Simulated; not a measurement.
The input:

```
crystal:
  lattice:
    - [5.6324246406, 0.0, 0.0]
    - [-2.8162123203, 4.8778228237, 0.0]
    - [0.0, 0.0, 23.108465475]
  atoms:
    - { symbol: Al, position: [0.3333333333, 0.1666666667, 0.3461934765] }
    - { symbol: Al, position: [0.3333333333, 0.6666666667, 0.3461934765] }
    - { symbol: Al, position: [0.8333333333, 0.1666666667, 0.3461934765] }
    - { symbol: Al, position: [0.8333333333, 0.6666666667, 0.3461934765] }
    - { symbol: Al, position: [0.6669280171, 0.3332599343, 0.4468034385] }
    - { symbol: Al, position: [0.6663319172, 0.8330719829, 0.4468034385] }
    - { symbol: Al, position: [0.1666666667, 0.3333333333, 0.4446766227] }
    - { symbol: Al, position: [0.1667400657, 0.8336680828, 0.4468034385] }
    - { symbol: Al, position: [0.001248595, 0.5002136066, 0.543824248] }
    - { symbol: Al, position: [-0.0002136066, 0.0010349884, 0.543824248] }
    - { symbol: Al, position: [0.4989650116, 0.498751405, 0.543824248] }
    - { symbol: Al, position: [0.5, 0.0, 0.5552476919] }
    - { symbol: Si, position: [0.5, 0.0, 0.6628642563] }
    - { symbol: H, position: [0.2293454734, -0.0529038668, 0.6864634503] }
    - { symbol: H, position: [0.5529038668, -0.2177506598, 0.6864634503] }
    - { symbol: H, position: [0.7177506598, 0.2706545266, 0.6864634503] }
basis:
  ecutwfc: 420
kpoints:
  mp_grid: { grid: [4, 4, 1] }
hamiltonian:
  xc: pbe
  dispersion: d3bj
scf:
  occupations: { method: gaussian, width: 0.1 }
output:
  forces: true
  eigenvalues: true
  write_density: true
  volumetric_format: npy
efield:
  axis: 3
  dipole_correction: true
  ramp_width: 0.04
```

Command:
```bash
dft run input.yaml --threads 4 --pin off --max-ram 10240MiB --backend cpu --events-out ev --progress --plain --runs-dir out
```

What does the potential across the slab give for the work function?

The work function is 4.78 eV at the right face and 3.92 eV at the left. The vacuum level is 0.86 eV higher at the right than at the left, so the slab carries a dipole along its normal; the ramp in the vacuum, at or near the edge of the plot, is the dipole correction that keeps each side flat. The outermost atoms are 7.9 Å apart, which leaves 15.2 Å of vacuum in a cell 23.1 Å high.

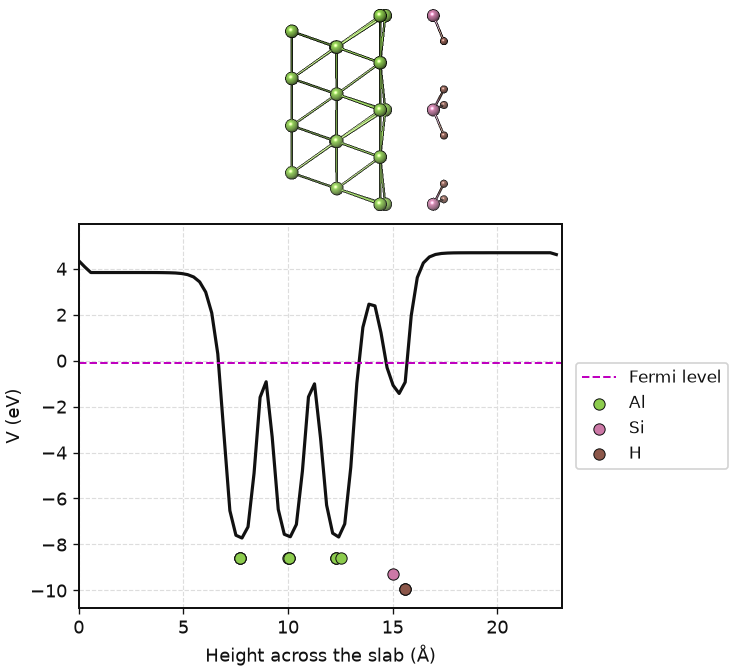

Plane-averaged electrostatic potential energy of an electron across the slab; circles at the bottom mark the heights of the atoms. The structure is drawn too.

Time and hardware: the PBE+D3(BJ) single point behind this (16 atoms in its input) took 4 s of wall time on 4 threads of Intel Xeon Platinum 8488C (Sapphire Rapids), with a peak memory of 0.85 GiB. The host was shared, so the time is rough. The program was a development build.
